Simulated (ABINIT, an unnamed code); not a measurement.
# CaO (Fm-3m): G0W0 with ABINIT, start to end, part 2 of 2

Wanted: ground state, empty states, screening and self-energy for CaO (Fm-3m).

ABINIT 10.8.3.22 (patched build); PBE and many-body steps on it, plane waves. Known limits of the many-body steps: not at the basis limit; coarse k mesh.

So far. Step 2 (Ground state): The gap is indirect, with the least direct gap 0.37 eV higher. Step 3 (Bands along the symmetry lines): The gap is 3.662 eV, as in the run before at this level.

### 4. Empty states on the mesh, 4×4×4 mesh, 98 bands

Level of this step: DFT, PBE, plane waves, norm-conserving pseudopotentials (ABINIT).

The sums over transitions need many empty states on a uniform mesh; this step solves for them.

run.abi

```
acell 3*1.0 Angstrom
rprim 
  -0.000000000000 2.403555696000 2.403555696000
  2.403555696000 -0.000000000000 2.403555696000
  2.403555696000 2.403555696000 -0.000000000000
ntypat 2
znucl 20 8
natom 2
typat 1 2
xred 
  0.000000000000 0.000000000000 0.000000000000
  0.500000000000 0.500000000000 0.500000000000
pp_dirpath "pseudos"
pseudos "Ca.upf, O.upf"
ecut 36
ngkpt 4 4 4
nshiftk 1
shiftk 0 0 0
kptopt 1
chksymbreak 0
iscf -2
irdden 1
istwfk *1
nband 98
nbdbuf 8
tolwfr 1e-09
nstep 60
prtvol 0
indata_prefix "in"
outdata_prefix "out"
tmpdata_prefix "tmp"
```

Started as:

```
> abinit run.abi > log
```

Numbers of over 12 decimals in the logs are rounded to 6 here.

Log:

```text
.Version 10.8.3.22 of ABINIT. v10.8.2 released Aug 2026.

 Symmetries : space group Fm -3 m (#225); Bravais cF (face-center cubic)
[... echo of the input left out ...]
== DATASET  1 ==================================================================
-   mpi_nproc: 1, omp_nthreads: -1 (-1 if OMP is not activated)

--- !DatasetInfo
iteration_state: {dtset: 1, }
dimensions: {natom: 2, nkpt: 8, mband: 98, nsppol: 1, nspinor: 1, nspden: 1, mpw: 1964, }
cutoff_energies: {ecut:  36.0, pawecutdg:  -1.0, }
electrons: {nelect:   1.60000000E+01, charge:   0.00000000E+00, occopt:   1.00000000E+00, tsmear:   1.00000000E-02, }

 Real(R)+Recip(G) space primitive vectors, cartesian coordinates (Bohr,Bohr^-1):
 R(1)=  0.0000000  4.5420620  4.5420620  G(1)= -0.1100822  0.1100822  0.1100822
 R(2)=  4.5420620  0.0000000  4.5420620  G(2)=  0.1100822 -0.1100822  0.1100822
 R(3)=  4.5420620  4.5420620  0.0000000  G(3)=  0.1100822  0.1100822 -0.1100822
 Unit cell volume ucvol=  1.8740845E+02 bohr^3
 Angles (23,13,12)=  6.00000000E+01  6.00000000E+01  6.00000000E+01 degrees

 getcut: wavevector=  0.0000  0.0000  0.0000  ngfft=  36  36  36
         ecut(hartree)=     36.000   => boxcut(ratio)=   2.07500

--- Pseudopotential description ------------------------------------------------
- Ca Generated using ONCVPSP code by D. R. Hamann
- 20.00000  10.00000  171031                  znucl, zion, pspdat
12 -101130 2 -1 1766                          pspcod,pspxc,lmax,lloc,mmax
     nproj     2     2     2
  pspatm : epsatm=   12.33471919
         --- l  ekb(1:nproj) -->
             0   10.063789    0.972391
             1    3.049878    0.471799
             2   -3.406671   -1.078890
 pspatm: atomic psp has been read  and splines computed

- O Generated using ONCVPSP code by D. R. Hamann
-  8.00000   6.00000  171031                  znucl, zion, pspdat
12 -101130 2 -1 936                           pspcod,pspxc,lmax,lloc,mmax
     nproj     2     2     1
  pspatm : epsatm=    6.19545534
         --- l  ekb(1:nproj) -->
[...]
2   -1.331955
 pspatm: atomic psp has been read  and splines computed

--------------------------------------------------------------------------------

================================================================================
 prteigrs : about to open file out_EIG
 Non-SCF case, kpt    1 (  0.00000  0.00000  0.00000), residuals and eigenvalues=
  8.01E-11  1.30E-10  2.31E-10  1.77E-10  2.36E-11  9.56E-11  7.29E-10  4.51E-10
  4.91E-11  9.93E-11  4.80E-10  3.04E-10  1.45E-10  4.56E-10  6.08E-11  2.58E-10
  8.16E-10  3.02E-10  3.40E-11  1.92E-10  1.62E-10  1.45E-10  1.90E-10  7.77E-11
[...]
2.57E-04  2.54E-03
 -1.1967E+00 -4.8954E-01 -4.8954E-01 -4.8954E-01 -3.8130E-01  1.8724E-01
  1.8724E-01  1.8724E-01  3.6161E-01  4.1644E-01  4.1644E-01  4.1644E-01
  4.7145E-01  4.7145E-01  7.3921E-01  1.0111E+00  1.0111E+00  1.0111E+00
[...]
4.2701E+00  4.2829E+00  4.3364E+00  4.3364E+00  4.3364E+00  4.3649E+00
  4.3649E+00  4.3649E+00  4.4486E+00  4.4490E+00  4.4495E+00  4.4499E+00
  4.4504E+00  4.4556E+00
 prteigrs : prtvol=0 or 1, do not print more k-points.

--- !ResultsGS
iteration_state: {dtset: 1, }
comment   : Summary of ground state results
lattice_vectors:
- [ -0.0000000,   4.5420620,   4.5420620, ]
- [  4.5420620,  -0.0000000,   4.5420620, ]
- [  4.5420620,   4.5420620,  -0.0000000, ]
lattice_lengths: [   6.42345,    6.42345,    6.42345, ]
lattice_angles: [ 60.000,  60.000,  60.000, ] # degrees, (23, 13, 12)
lattice_volume:   1.8740845E+02
convergence: {deltae:  0.000E+00, res2:  0.000E+00, residm:  9.877E-10, diffor:  0.000E+00, }
etotal    :  -5.53868824E+01
entropy   :   0.00000000E+00
fermie    :   1.87243462E-01
cartesian_stress_tensor: null
pressure_GPa: null
xred      :
- [  0.0000E+00,   0.0000E+00,   0.0000E+00, Ca]
- [  5.0000E-01,   5.0000E-01,   5.0000E-01,  O]
cartesian_forces: null
force_length_stats: {min: null, max: null, mean: null, }

 Integrated electronic density in atomic spheres:
 ------------------------------------------------
 Atom  Sphere_radius  Integrated_density
[...]
================================================================================

 ----iterations are completed or convergence reached----

 Mean square residual over all n,k,spin=   34.962E-11; max=  98.774E-11
 reduced coordinates (array xred) for    2 atoms
       0.000000000000      0.000000000000      0.000000000000
       0.500000000000      0.500000000000      0.500000000000

 cartesian coordinates (angstrom) at end:
    1      0.000000     0.000000     0.000000
    2      2.403556     2.403556     2.403556
 length scales=  1.889726125908  1.889726125908  1.889726125908 bohr
              =  1.000000000000  1.000000000000  1.000000000000 angstroms
 prteigrs : about to open file out_EIG
 Eigenvalues (hartree) for nkpt=   8  k points:
 kpt#   1, nband= 98, wtk=  0.01563, kpt=  0.0000  0.0000  0.0000 (reduced coord)
[...]
4.18821    4.18821    4.18821    4.27005    4.27005    4.28286    4.33639    4.33639
   4.33639    4.36491    4.36491    4.36491    4.44859    4.44901    4.44945    4.44994
   4.45043    4.45562
 prteigrs : prtvol=0 or 1, do not print more k-points.

== END DATASET(S) ==============================================================
================================================================================

 -outvars: echo values of variables after computation  --------
            nband          98
             nkpt           8
          spgroup         225
 [... the other variables as echoed above ...]

 Calculation completed.
```

This step gave:

```
gap                                                           : 3.662 eV
k of the valence top                                          : 0, 0, 0
k of the conduction bottom                                    : 0.5, 0.5, 0
least direct gap                                              : 4.035 eV
k points computed                                             : 8
lowest point of the top converged band, above the valence top : 104.9960 eV
```

On this mesh the gap is 3.662 eV.

### 5. Screening, 4×4×4 mesh, 90 bands, screening to 217.7 eV

The RPA dielectric matrix is built and inverted for each q.

This step: RPA screening on PBE, plane waves, norm-conserving pseudopotentials.

Changes to run.abi since step 4:

```diff
@@ -20,10 +20,11 @@
 chksymbreak 0
-iscf -2
-irdden 1
 istwfk *1
-nband 98
-nbdbuf 8
-tolwfr 1e-09
-nstep 60
-prtvol 0
+occopt 1
+irdwfk 1
+optdriver 3
+nband 90
+ecuteps 8
+inclvkb 2
+awtr 1
+symchi 1
 indata_prefix "in"
```

Started as:

```
> abinit run.abi > log
```

Log:

```text
.Version 10.8.3.22 of ABINIT. v10.8.2 released Aug 2026.

 Symmetries : space group Fm -3 m (#225); Bravais cF (face-center cubic)
[... echo of the input left out ...]
== DATASET  1 ==================================================================
-   mpi_nproc: 1, omp_nthreads: -1 (-1 if OMP is not activated)

--- !DatasetInfo
iteration_state: {dtset: 1, }
dimensions: {natom: 2, nkpt: 8, mband: 90, nsppol: 1, nspinor: 1, nspden: 1, mpw: 1964, }
cutoff_energies: {ecut:  36.0, pawecutdg:  -1.0, }
electrons: {nelect:   1.60000000E+01, charge:   0.00000000E+00, occopt:   1.00000000E+00, tsmear:   1.00000000E-02, }

 SCREENING: Calculation of the susceptibility and dielectric matrices

 Based on a program developped by R.W. Godby, V. Olevano, G. Onida, and L. Reining.
 Incorporated in ABINIT by V. Olevano, G.-M. Rignanese, and M. Torrent.
.Using double precision arithmetic ; gwpc =  8

[... cell and pseudopotentials left out ...]
--------------------------------------------------------------------------------

 ==== K-mesh for the wavefunctions ====
 Number of points in the irreducible wedge :     8
[... list of points left out ...]
 Together with 48 symmetry operations and time-reversal symmetry
 yields    64 points in the full Brillouin Zone.

 ==== Q-mesh for the screening function ====
 Number of points in the irreducible wedge :     8
[... list of points left out ...]
 Together with 48 symmetry operations and time-reversal symmetry
 yields    64 points in the full Brillouin Zone.

 setmesh: FFT mesh size selected  =    25x   25x   25
          total number of points  =        15625

 vcoul_init : cutoff-mode = AUXILIARY_FUNCTION
 q-points for optical limit:   1
     1)      0.000010    0.000020    0.000030

- screening: taking advantage of time-reversal symmetry
- Maximum band index for partially occupied states nbvw = 8
- Remaining bands to be divided among processors   nbcw = 82
- Number of bands treated by each node ~82

 Number of electrons calculated from density =   16.0000; Expected =   16.0000
 average of density, n =  0.085375
 r_s =    1.4088
 omega_plasma =   28.1852 [eV]

 calculating chi0 at frequencies [eV] :
  1    0.000000E+00    0.000000E+00
  2    0.000000E+00    2.818519E+01

--------------------------------------------------------------------------------
  q-point number  1        q = ( 0.000000, 0.000000, 0.000000) [r.l.u.]
--------------------------------------------------------------------------------
[... chi0 elements left out ...]
 For q-point:  0.000010 0.000020 0.000030
  dielectric constant =   3.6813
  dielectric constant without local fields =   4.0400

  Average fulfillment of the sum rule on Im[epsilon] for q-point    1 :     70.45  [%]
[... wings left out ...]
  q-point number  2        q = ( 0.250000, 0.000000, 0.000000) [r.l.u.]
--------------------------------------------------------------------------------
[... chi0 elements left out ...]
  Average fulfillment of the sum rule on Im[epsilon] for q-point    2 :     79.74  [%]

 [... 6 further q-points ...]
```

Numbers from this step:

| Quantity | Value |
| --- | --- |
| ε∞ with local fields, on this mesh, along the program's q direction | 3.681 |
| the same without local fields | 4.04 |
| plasma frequency | 28.19 eV |
| plane waves in the screening matrix | 181 |

Local fields lower ε∞ by 9 %. On a Γ-centred mesh this coarse the value itself is usually too large, while a short band sum pulls it down.

### 6. Self-energy, 4×4×4 mesh, 90 bands, screening to 217.7 eV

The self-energy is evaluated for the states that the input lists, and the levels follow from it, in one-shot runs by the linearised quasiparticle equation.

This step: G0W0 on PBE, plane waves, norm-conserving pseudopotentials.

Changes to run.abi since step 5:

```diff
@@ -23,8 +23,17 @@
 irdwfk 1
-optdriver 3
+optdriver 4
 nband 90
+gwcalctyp 0
+ecutsigx 36
+symsigma 1
+nkptgw 2
+kptgw 
+  0.0000000000 0.0000000000 0.0000000000
+  0.5000000000 0.5000000000 0.0000000000
+bdgw 
+  6 12
+  7 10
 ecuteps 8
-inclvkb 2
-awtr 1
-symchi 1
+irdscr 1
+ppmodel 1
 indata_prefix "in"
```

Started as:

```
> abinit run.abi > log
```

Log:

```text
.Version 10.8.3.22 of ABINIT. v10.8.2 released Aug 2026.

 Symmetries : space group Fm -3 m (#225); Bravais cF (face-center cubic)
[... echo of the input left out ...]
== DATASET  1 ==================================================================
-   mpi_nproc: 1, omp_nthreads: -1 (-1 if OMP is not activated)

--- !DatasetInfo
iteration_state: {dtset: 1, }
dimensions: {natom: 2, nkpt: 8, mband: 90, nsppol: 1, nspinor: 1, nspden: 1, mpw: 1964, }
cutoff_energies: {ecut:  36.0, pawecutdg:  -1.0, }
electrons: {nelect:   1.60000000E+01, charge:   0.00000000E+00, occopt:   1.00000000E+00, tsmear:   1.00000000E-02, }

 SIGMA: Calculation of the GW corrections

 Based on a program developped by R.W. Godby, V. Olevano, G. Onida, and L. Reining.
 Incorporated in ABINIT by V. Olevano, G.-M. Rignanese, and M. Torrent.
.Using double precision arithmetic ; gwpc =  8

[... cell and pseudopotentials left out ...]
--------------------------------------------------------------------------------

 ==== K-mesh for the wavefunctions ====
 Number of points in the irreducible wedge :     8
[... list of points left out ...]
 Together with 48 symmetry operations and time-reversal symmetry
 yields    64 points in the full Brillouin Zone.

 ==== Q-mesh for screening function ====
 Number of points in the irreducible wedge :     8
[... list of points left out ...]
 Together with 48 symmetry operations and time-reversal symmetry
 yields    64 points in the full Brillouin Zone.

 vcoul_init : cutoff-mode = AUXILIARY_FUNCTION
 q-points for optical limit:   1
     1)      0.000010    0.000020    0.000030
 setmesh: FFT mesh size selected  =    36x   36x   36
          total number of points  =        46656

 Number of electrons calculated from density =   16.0000; Expected =   16.0000
 average of density, n =  0.085375
 r_s =    1.4088
 omega_plasma =   28.1852 [eV]

 === KS Band Gaps ===
  >>>> For spin  1
   Minimum direct gap =   4.0354 [eV], located at k-point      :   0.5000  0.5000  0.0000
   Fundamental gap    =   3.6617 [eV], Top of valence bands at :   0.0000  0.0000  0.0000
                                       Bottom of conduction at :   0.5000  0.5000  0.0000
 SIGMA fundamental parameters:
 PLASMON POLE MODEL  1
 number of plane-waves for SigmaX                 1917
 number of plane-waves for SigmaC and W            181
 number of plane-waves for wavefunctions          1917
 number of bands                                    90
 number of independent spin polarizations            1
 number of spinorial components                      1
 number of k-points in IBZ                           8
 number of q-points in IBZ                           8
 number of symmetry operations                      48
 number of k-points in BZ                           64
 number of q-points in BZ                           64
 number of frequencies for dSigma/dE                 9
 frequency step for dSigma/dE [eV]                0.25
 number of omega for Sigma on real axis              0
 max omega for Sigma on real axis  [eV]           0.00
 zcut for avoiding poles [eV]                     0.10

 EPSILON^-1 parameters (SCR file):
 dimension of the eps^-1 matrix on file            181
 dimension of the eps^-1 matrix used               181
 number of plane-waves for wavefunctions          1917
 number of bands                                    90
 number of q-points in IBZ                           8
 number of frequencies                               2
 number of real frequencies                          1
 number of imag frequencies                          1

 matrix elements of self-energy operator (all in [eV])

 Perturbative Calculation

--- !SelfEnergy_ee
iteration_state: {dtset: 1, }
kpoint     : [   0.000,    0.000,    0.000, ]
spin       : 1
KS_gap     :    4.745
QP_gap     :    6.165
Delta_QP_KS:    1.420
data: !SigmaeeData |
     Band     E0 <VxcDFT>   SigX SigC(E0)      Z dSigC/dE  Sig(E)    E-E0       E
        6   5.095 -19.399 -24.614   4.174   0.782  -0.278 -20.214  -0.815   4.280
        7   5.095 -19.399 -24.614   4.174   0.782  -0.278 -20.214  -0.815   4.280
        8   5.095 -19.399 -24.614   4.174   0.782  -0.278 -20.214  -0.815   4.280
        9   9.840 -10.909  -6.359  -3.834   0.844  -0.184 -10.304   0.605  10.445
       10  11.332 -13.905  -6.986  -4.602   0.843  -0.186 -11.951   1.954  13.286
       11  11.332 -13.905  -6.986  -4.602   0.843  -0.186 -11.951   1.954  13.286
       12  11.332 -13.905  -6.986  -4.602   0.843  -0.186 -11.951   1.954  13.286

--- !SelfEnergy_ee
iteration_state: {dtset: 1, }
kpoint     : [   0.500,    0.500,    0.000, ]
spin       : 1
KS_gap     :    4.035
QP_gap     :    6.225
Delta_QP_KS:    2.189
data: !SigmaeeData |
     Band     E0 <VxcDFT>   SigX SigC(E0)      Z dSigC/dE  Sig(E)    E-E0       E
        7   4.721 -18.930 -24.281   4.166   0.782  -0.279 -19.857  -0.927   3.795
        8   4.721 -18.930 -24.281   4.166   0.782  -0.279 -19.857  -0.927   3.795
        9   8.757 -11.435  -5.853  -4.098   0.851  -0.176 -10.173   1.262  10.019
       10  13.145 -16.134  -8.827  -4.662   0.835  -0.198 -13.926   2.208  15.353

== END DATASET(S) ==============================================================
================================================================================

 -outvars: echo values of variables after computation  --------
           etotal      0.0000000000E+00
            nband          90
             nkpt           8
          spgroup         225
 [... the other variables as echoed above ...]

 Calculation completed.
```

This step gave:

```yaml
g0w0_gap_on_the_points_computed: 5.739 eV
starting_gap_on_the_mesh: 3.662 eV
k_of_the_valence_top: 0, 0, 0
k_of_the_conduction_bottom: 0.5, 0.5, 0
z_at_the_valence_top: 0.782
z_at_the_conduction_bottom: 0.851
least_direct_g0w0_gap_on_the_computed_points: 6.165 eV
```

The gap on the mesh goes from 3.66 eV to 5.74 eV, a correction of +2.08 eV.

Limits: finite bands, cutoff and mesh; coarse k mesh. v1 is the top filled band, c1 the lowest empty one. Levels before and after the correction, in eV, zero at the valence-band top of each column:

```csv
,conduction bottom,valence top
Kohn-Sham,3.66,0.00
G0W0,5.74,0.00
```

```csv
,level,energy (eV)
Kohn-Sham,Γ v3-v1,0.000
Kohn-Sham,Γ c1,4.745
Kohn-Sham,Γ c2-c4,6.237
Kohn-Sham,(0.5 0.5 0) v2-v1,-0.374
Kohn-Sham,(0.5 0.5 0) c1,3.662
Kohn-Sham,(0.5 0.5 0) c2,8.050
G0W0,Γ v3-v1,0.000
G0W0,Γ c1,6.165
G0W0,Γ c2-c4,9.006
G0W0,(0.5 0.5 0) v2-v1,-0.485
G0W0,(0.5 0.5 0) c1,5.739
G0W0,(0.5 0.5 0) c2,11.073
```

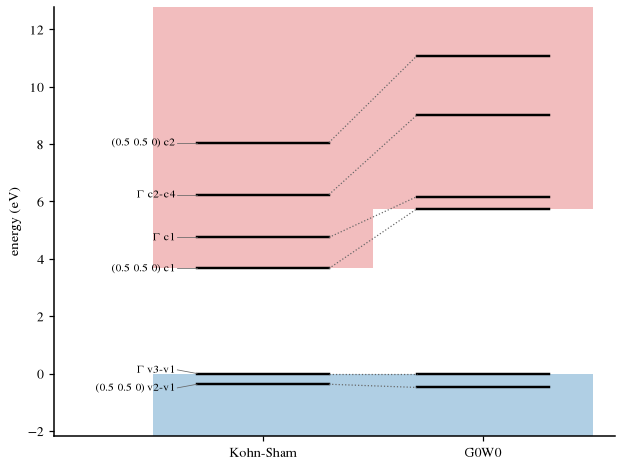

Levels before and after the correction. Shaded: valence and conduction bands.

### 8. Summary of results

| Quantity | Value |
| --- | --- |
| PBE gap | 3.66 eV, indirect |
| G0W0 gap on the mesh | 5.74 eV |
| GW settings | 4×4×4 mesh, 90 bands, screening to 217.7 eV, Godby-Needs plasmon pole |
| known limits | not at the basis limit; coarse k mesh |

**Reading.** G0W0 moves the gap on the mesh from 3.66 eV to 5.74 eV (+2.08 eV), with Z of 0.78 and 0.85 at the edges. Local fields lower the RPA ε∞ on this mesh from 4.04 to 3.68; a Γ-centred mesh this coarse tends to raise both, most where the direct gap is narrow, while a short band sum lowers them. Only 2 of the mesh's irreducible points were corrected, so a valley elsewhere could overtake. Bands and cutoff are finite, so the gap is not at the basis limit. The miss can reach some tenths of an eV and take either sign; the mesh is an error of its own. In the G0W0 run levels were corrected at 2 k points alone, so a gap called «on the mesh» is the least over those, and an edge elsewhere would be missed. The 4×4×4 mesh is coarse for this cell, which bears on the long-range parts of exchange and screening.

[Paths, hosts, dates, memory and timing lines, banners, echoed tables and standing remarks are left out of the program output.]

[Logs are printed without paths, hosts, clocks, repeated set-up lines and the standing remarks that a program may print on its own settings, such as how far it seeks lower states.]

[Runs of the session that timed out or met a known fault of the program may be left out.]

[Hosts, paths, dates, database ids (printed as entryN), source tags and the programs' standing remarks are cut or masked in the printed files.]

[G0W0 gaps are taken among the corrected bands and points alone; a level outside them can change the order at an edge.]

[Where the unnamed code stands beside ABINIT at settings called matched, ABINIT's density can come from a denser mesh and the files from another edition; pairs whose starting gaps differed by over 0.03 eV were left out, so agreement reads better than it is.]
